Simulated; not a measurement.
# Infrared and Raman lines of CuCl

CuCl, cubic, space group F4̄3m (No. 216); a = 5.207 Å. The modes were computed with LDA by linear response (a plane-wave cutoff of 420 eV and 9 × 9 × 9 k-points), at the computed lattice constants. Each line is drawn with a width of 10 cm⁻¹, chosen for the plot; the lines are those of transverse modes, and the longitudinal ones of polar modes lie higher.

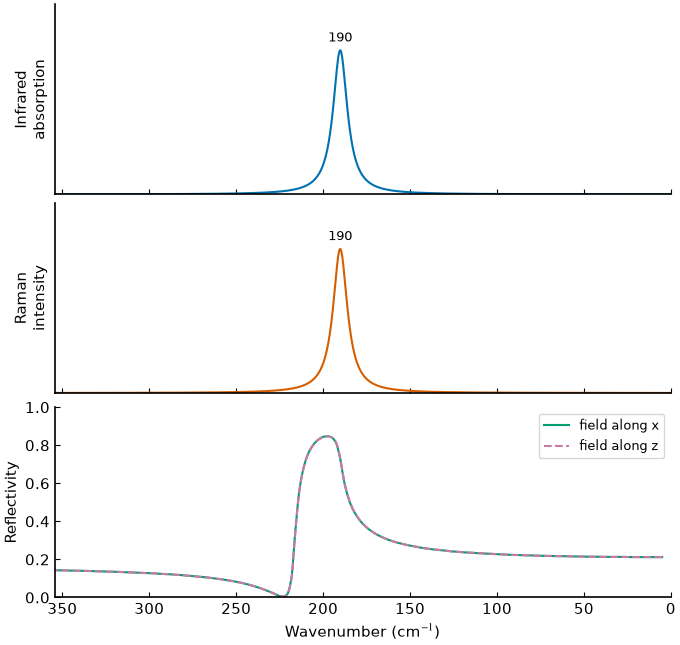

With two atoms in the primitive cell there are 3 optical modes. The two transverse ones lie at 190.2 cm⁻¹; the longitudinal one is lifted by its electric field. The crystal lacks a centre of inversion, which lets a mode appear in both spectra: 190 cm⁻¹. The vibrations raise the dielectric constant from 5.61 (electrons alone) to 7.32. By the Lyddane–Sachs–Teller relation the longitudinal partner of the single infrared mode then lies at 217 cm⁻¹. With the field along x more than 80 % of the light is reflected from about 190 to 205 cm⁻¹: the reststrahlen band. The reflectivity treats each mode as an oscillator whose damping is assumed to be 2 % of its frequency.

Run time: 2 min on 4 threads of Intel Xeon 6975P-C (Granite Rapids), shared host (DFPT phonons and Raman tensors, LDA, CuCl, 2 atoms, k-mesh 9×9×9, cutoff 420 eV).
